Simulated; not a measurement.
# Sn: a two-dimensional strain map, part 2 of 2

Aim: for Sn, map the energy over biaxial and axial strain.

DFT r2SCAN, scalar-relativistic, plane waves, PAW. The steps go on from the part before.

### 14 p = -0.025, q = -0.050

The input, input.yaml:

```yaml
crystal:
  lattice:
    - [-1.8440036548, 1.8440036548, 1.7967215098]
    - [1.8440036548, -1.8440036548, 1.7967215098]
    - [1.8440036548, 1.8440036548, -1.7967215098]
  atoms:
    - { symbol: Sn, position: [0.0, 0.0, 0.0] }
basis:
  ecutwfc: 500
kpoints:
  mp_grid: { grid: [22, 22, 22] }
hamiltonian:
  xc: r2scan
scf:
  occupations: { method: gaussian, width: 0.15 }
output:
  forces: true
  stress: true
  eigenvalues: true
  write_density: true
  write_potential: true
  elf: true
  volumetric_format: npy
```

Command:

```sh
$ dft run input.yaml --threads 2 --pin off --max-ram 5120MiB --backend cpu --events-out ev --progress --plain --runs-dir out
```

Output (excerpt; [...] marks lines left out):

```text
Warning: RAYON_NUM_THREADS=2 ignored (pool sized by the plan → 2); use --threads N
[...]
Pseudopotentials: kind: paw
Pseudopotential: Sn, paw, valence charge 14, recommended cutoff 500 eV (meta_gga), Sn.paw
Functional definition: r2SCAN
[...]
Crystal: 1 atoms, lattice volume = 24.438 Å³
Basis set: ecut = 500 eV, 619 PW (Γ), exchange–correlation on 96×96×96 points (64 copies of the dense FFT grid, shifted against one another)
Bands: 11, of which v1, the nominal top of the filled ones, is band 7 counted from 1 (6 counted from 0)
Symmetry: 16 space group operations
Space group: I4/mmm (ITA 139), of the structure as read, at distance tolerance 2.9e-5 Å
k-points: 834 of 10648
[...]
SCF iter   1: F=—  HF=-6038.341225 eV  |F-HF|=—  |Δ(HF+E_count)|=         —  Δρ=5.32e-3  dr2=2.87e-3  dr2_τ=6.24e-4  ethr=1.77e-3  ⟨swp⟩=5.0  Hψ=54575  notcnv=0
[...]
SCF iter   6: F=-6038.352273 eV  HF=-6038.352273 eV  |F-HF|=1.66e-7  |Δ(HF+E_count)|=   2.20e-6  Δρ=1.90e-5  dr2=6.36e-8  dr2_τ=2.59e-9  ethr=7.14e-10  ⟨swp⟩=11.5  Hψ=70164  notcnv=0
[...]
SCF converged after 6 iterations
Free energy (F): -6038.352273 eV
[...]
E sigma→0 (E₀):  -6038.349464 eV
Entropy (-TS):   -0.005618 eV (-5.618 meV/atom)
Fermi energy:    12.450427 eV
[...]
--- Forces (eV/Å), atoms counted from 1 ---
  atom   1  Sn    -0.00000000     0.00000000    -0.00000000
[...]
--- Stress (GPa, compression-positive) ---
        6.418970       0.000000      -0.000000
        0.000000       6.418970       0.000000
        0.000000       0.000000       6.266198
  P = ⅓ Tr σ = 6.3680 GPa (63.680 kbar)
--- Band table (eV; the first three rows and the last of 834) ---
  k-point 0: bands = ["-9.9626", "-9.9513", "-9.9513", "-9.7614", "-9.7425", "-0.0455", "21.9243", "21.9243", "22.1817", "25.4149", "25.4149"]
[...]
```

Run time: 15 s. Hardware: 2 threads of Intel Xeon Platinum 8375C at 2.90GHz (Ice Lake), shared host; peak memory 0.66 GiB.

Axes a, b and c in the maps are those of this run's conventional cell (a, b, c = 3.688, 3.688, 3.593 Å).

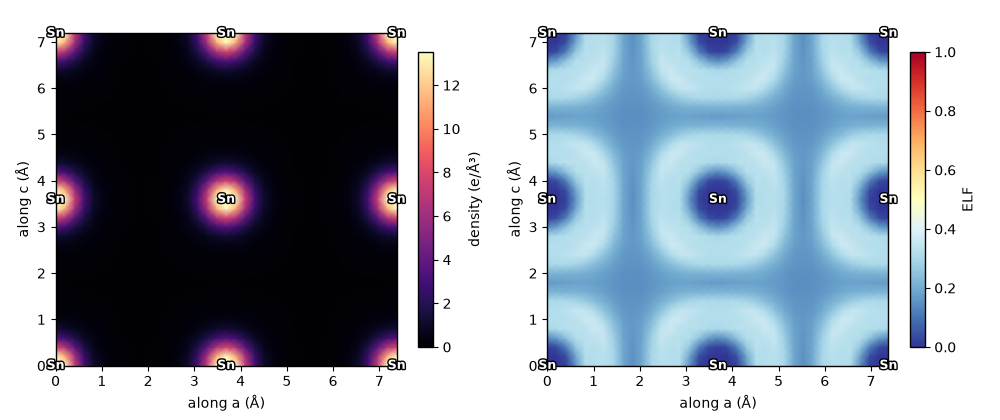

Density (left) and ELF (right) in a lattice plane of the grid's cell (edges 3.69 and 3.59 Å, at 0.000 of the third edge), which holds Sn. Only atoms in the plane are labelled; the density scale stops at 13.53 e/Å³. Both are smooth fields of the valence electrons: close to the nuclei they are not physical.

### 15 p = -0.025, q = 0.000

The input, input.yaml:

```yaml
crystal:
  lattice:
    - [-1.8440036548, 1.8440036548, 1.8912857998]
    - [1.8440036548, -1.8440036548, 1.8912857998]
    - [1.8440036548, 1.8440036548, -1.8912857998]
  atoms:
    - { symbol: Sn, position: [0.0, 0.0, 0.0] }
basis:
  ecutwfc: 500
kpoints:
  mp_grid: { grid: [22, 22, 22] }
hamiltonian:
  xc: r2scan
scf:
  occupations: { method: gaussian, width: 0.15 }
output:
  forces: true
  stress: true
  eigenvalues: true
```

Command:

```sh
$ dft run input.yaml --threads 2 --pin off --max-ram 5120MiB --backend cpu --events-out ev --progress --plain --runs-dir out
```

Output (excerpt; [...] marks lines left out):

```text
[...]
SCF converged after 6 iterations
Free energy (F): -6038.387643 eV
[...]
E sigma→0 (E₀):  -6038.384958 eV
Entropy (-TS):   -0.005370 eV (-5.370 meV/atom)
Fermi energy:    11.628831 eV
[...]
--- Forces (eV/Å), atoms counted from 1 ---
  atom   1  Sn    -0.00000000     0.00000000     0.00000000
[...]
--- Stress (GPa, compression-positive) ---
        2.597541       0.000000       0.000000
        0.000000       2.597541       0.000000
        0.000000      -0.000000       2.644044
  P = ⅓ Tr σ = 2.6130 GPa (26.130 kbar)
--- Band table (eV; the first three rows and the last of 834) ---
  k-point 0: bands = ["-10.7358", "-10.7358", "-10.7274", "-10.5655", "-10.5505", "-0.4451", "20.5199", "20.6915", "20.6915", "24.3745", "24.7699"]
[...]
```

It took 12 s on 2 threads of Intel Xeon Platinum 8375C at 2.90GHz (Ice Lake), shared host; peak memory 0.65 GiB.

### 16 At p = -0.025, q = 0.050

Edit input.yaml of step 15 so:

```diff
@@ -2,5 +2,5 @@
   lattice:
-    - [-1.8440036548, 1.8440036548, 1.8912857998]
-    - [1.8440036548, -1.8440036548, 1.8912857998]
-    - [1.8440036548, 1.8440036548, -1.8912857998]
+    - [-1.8440036548, 1.8440036548, 1.9858500898]
+    - [1.8440036548, -1.8440036548, 1.9858500898]
+    - [1.8440036548, 1.8440036548, -1.9858500898]
   atoms:
```

Command:

```sh
$ dft run input.yaml --threads 2 --pin off --max-ram 5120MiB --backend cpu --events-out ev --progress --plain --runs-dir out
```

Output (excerpt; [...] marks lines left out):

```text
[...]
SCF converged after 6 iterations
Free energy (F): -6038.398361 eV
[...]
E sigma→0 (E₀):  -6038.394778 eV
Entropy (-TS):   -0.007167 eV (-7.167 meV/atom)
Fermi energy:    10.903790 eV
[...]
--- Forces (eV/Å), atoms counted from 1 ---
  atom   1  Sn    -0.00000000     0.00000000     0.00000000
[...]
--- Stress (GPa, compression-positive) ---
       -0.215951      -0.000000       0.000000
       -0.000000      -0.215951      -0.000000
        0.000000       0.000000       0.336376
  P = ⅓ Tr σ = -0.0318 GPa (-0.318 kbar)
--- Band table (eV; the first three rows and the last of 834) ---
  k-point 0: bands = ["-11.4440", "-11.4440", "-11.4256", "-11.3112", "-11.2742", "-0.8112", "19.1296", "19.4701", "19.4701", "23.1511", "23.7118"]
[...]
```

It took 14 s on 2 threads of Intel Xeon Platinum 8375C at 2.90GHz (Ice Lake), shared host; peak memory 0.68 GiB.

### 17 Point p = 0.000, q = -0.025

Edit input.yaml of step 16 so:

```diff
@@ -2,5 +2,5 @@
   lattice:
-    - [-1.8440036548, 1.8440036548, 1.9858500898]
-    - [1.8440036548, -1.8440036548, 1.9858500898]
-    - [1.8440036548, 1.8440036548, -1.9858500898]
+    - [-1.8912857998, 1.8912857998, 1.8440036548]
+    - [1.8912857998, -1.8912857998, 1.8440036548]
+    - [1.8912857998, 1.8912857998, -1.8440036548]
   atoms:
```

Command:

```sh
$ dft run input.yaml --threads 2 --pin off --max-ram 5120MiB --backend cpu --events-out ev --progress --plain --runs-dir out
```

Output (excerpt; [...] marks lines left out):

```text
Warning: RAYON_NUM_THREADS=2 ignored (pool sized by the plan → 2); use --threads N
[...]
Pseudopotentials: kind: paw
Pseudopotential: Sn, paw, valence charge 14, recommended cutoff 500 eV (meta_gga), Sn.paw
Functional definition: r2SCAN
[...]
Crystal: 1 atoms, lattice volume = 26.384 Å³
Basis set: ecut = 500 eV, 659 PW (Γ), exchange–correlation on 96×96×96 points (64 copies of the dense FFT grid, shifted against one another)
Bands: 11, of which v1, the nominal top of the filled ones, is band 7 counted from 1 (6 counted from 0)
Symmetry: 16 space group operations
Space group: I4/mmm (ITA 139), of the structure as read, at distance tolerance 3.0e-5 Å
k-points: 834 of 10648
[...]
SCF iter   1: F=—  HF=-6038.387057 eV  |F-HF|=—  |Δ(HF+E_count)|=         —  Δρ=5.01e-3  dr2=2.73e-3  dr2_τ=3.13e-4  ethr=1.77e-3  ⟨swp⟩=5.0  Hψ=54421  notcnv=0
[...]
SCF iter   6: F=-6038.395285 eV  HF=-6038.395285 eV  |F-HF|=7.88e-8  |Δ(HF+E_count)|=   2.06e-6  Δρ=1.41e-5  dr2=3.88e-8  dr2_τ=1.80e-9  ethr=7.14e-10  ⟨swp⟩=7.9  Hψ=48117  notcnv=0
[...]
SCF converged after 6 iterations
Free energy (F): -6038.395285 eV
[...]
E sigma→0 (E₀):  -6038.392296 eV
Entropy (-TS):   -0.005978 eV (-5.978 meV/atom)
Fermi energy:    11.243945 eV
[...]
--- Forces (eV/Å), atoms counted from 1 ---
  atom   1  Sn    -0.00000000     0.00000000     0.00000000
[...]
--- Stress (GPa, compression-positive) ---
        1.209642       0.000000       0.000000
        0.000000       1.209642       0.000000
        0.000000      -0.000000       0.851140
  P = ⅓ Tr σ = 1.0901 GPa (10.901 kbar)
--- Band table (eV; the first three rows and the last of 834) ---
  k-point 0: bands = ["-11.1108", "-11.1025", "-11.1025", "-10.9503", "-10.9354", "-0.6356", "19.9080", "19.9080", "20.1204", "24.0833", "24.0833"]
[...]
```

Wall time 11 s (2 threads of Intel Xeon Platinum 8375C at 2.90GHz (Ice Lake), shared host); peak memory 0.66 GiB.

### 18 The scan collected

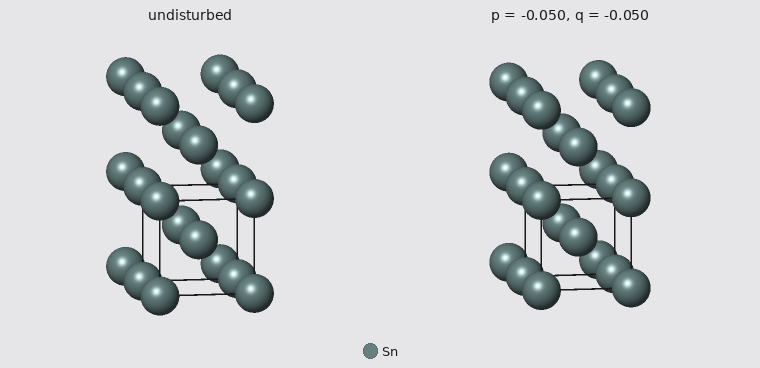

The undisturbed cell and the costliest point of the scan, at one scale, with neighbouring cells.

Energy above the undisturbed cell in meV/atom; points alike by symmetry are filled in, and a dash was not computed:

| p \ q | -0.050 | -0.025 | 0.000 | 0.025 | 0.050 |
| --- | --- | --- | --- | --- | --- |
| -0.050 | 110.4 | 73.3 | 45.3 | 24.4 | 9.1 |
| -0.025 | 44.3 | – | 8.9 | – | -1.8 |
| 0.000 | 6.8 | 1.3 | 0.0 | – | 10.8 |
| 0.025 | – | – | – | – | – |
| 0.050 | -0.1 | – | 38.4 | – | 87.0 |

Pressure in GPa:

| p \ q | -0.050 | -0.025 | 0.000 | 0.025 | 0.050 |
| --- | --- | --- | --- | --- | --- |
| -0.050 | 11.1 | 8.6 | 6.4 | 4.6 | 3.1 |
| -0.025 | 6.4 | – | 2.6 | – | 0.0 |
| 0.000 | 2.7 | 1.1 | -0.3 | – | -2.4 |
| 0.025 | – | – | – | – | – |
| 0.050 | -2.3 | – | -4.1 | – | -5.4 |

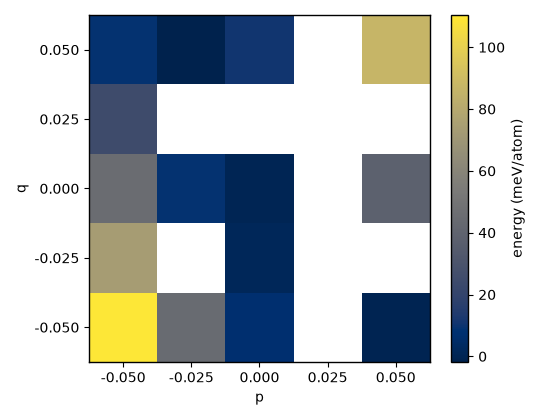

The energy map; blank cells were not computed.

### 19 What came out

What follows sums up all 2 parts.

```
                         quantity                                        value
                    highest point  110.4 meV/atom at (p, q) = (-0.050, -0.050)
lowest point away from the origin             -1.8 meV/atom at (-0.025, 0.050)
```

In words: Of the points run, the lowest is (-0.025, 0.050), 1.8 meV/atom below the undisturbed cell. At |p| = |q| = 0.050, points where p and q have the same sign cost 98.7 meV/atom on average, those of opposite sign 4.5: stretching in the plane is cheaper with a contraction along z.
